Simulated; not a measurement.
# TiBr₃: which moments are parallel?

TiBr₃ (space group R3̄, No. 148). Collinear spins, r²SCAN. Red arrows stand for moments up, blue ones for moments down; the arrows' direction in space is only a way to draw them. Other atoms are drawn small. Thin lines mark a cell that repeats in the calculation.

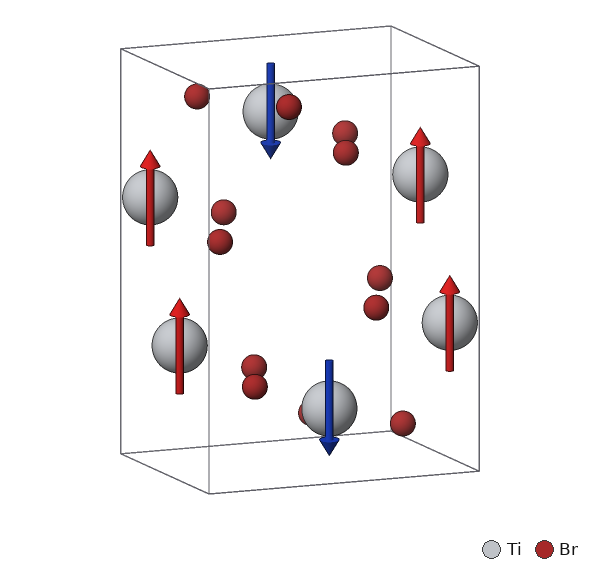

The Ti atoms carry 0.84 μB each, as the program attributes them to the atoms. Counted once each, as many moments point up as down, so the order is antiferromagnetic; the picture shows some atoms more than once. Seen from any one Ti atom, of the 3 Ti at 3.74 Å, 1 is parallel and 2 antiparallel; the one Ti at 6.20 Å is parallel; of the 6 Ti at 6.48 Å, 2 are parallel and 4 antiparallel. Whether this order is the lowest in energy takes runs of other orders to tell.

Cost of the run (SCF, r2SCAN, spin-polarised, TiBr3, 16 atoms, k-mesh 4×2×4, cutoff 500 eV): 2.4 min of wall time on 4 threads of Arm Neoverse V1, shared host.
